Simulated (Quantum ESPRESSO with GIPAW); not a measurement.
# CsH₂PO₄: ³¹P shift tensor and powder pattern

CsH₂PO₄ (space group P2₁/m, No. 11). GIPAW with PBEsol, as programmed for Quantum ESPRESSO, gave the shielding tensors, after the atoms had been relaxed in the given cell. A straight line, fitted to 8 measured shifts of other solids with a scatter of 1.0 ppm, turns shielding into shift; the zero is 85 % H₃PO₄ in water. The plot shows what the P site would give in a powder that doesn't spin, from the shielding tensor alone; couplings to other nuclei are left out, and 1.9 ppm of broadening is added. The tensor is scaled by the slope of the line, as the shift is.

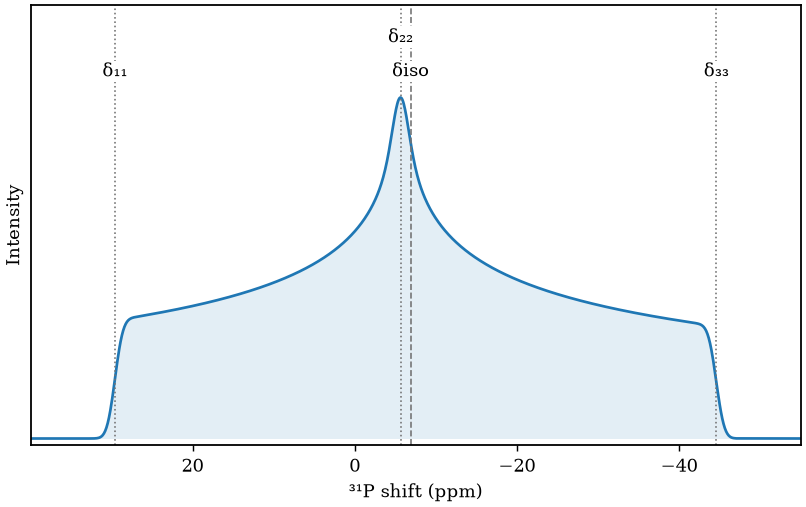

**At which shifts do the tensor's principal values lie?** 29.6, −5.6 and −44.6 ppm: the two ends and the peak between them.

**Where would the line stand under fast magic-angle spinning?** At their mean, −6.9 ppm.

**How large is the span?** 74.2 ppm.

Each P atom has four O at 1.52 to 1.58 Å, none of them bridging.

Values given without a source come from calculations.

Measured cost of this study's runs, whether or not they are used above (PBEsol, CsPH2O4, 16 atoms, k-mesh 4×3×2, cutoff 55 Ry), all on 8 MPI ranks of Arm Neoverse V1, shared host:

| program | run | wall time |
| --- | --- | --- |
| Quantum ESPRESSO's pw.x | SCF | 81 s |
| Quantum ESPRESSO's gipaw.x | NMR shieldings | 6.8 min |

Each time is that of one step. Some steps read the files of earlier runs, which need not all be listed here.

[This study's Quantum ESPRESSO runs used a patched development version (8.0dev).]
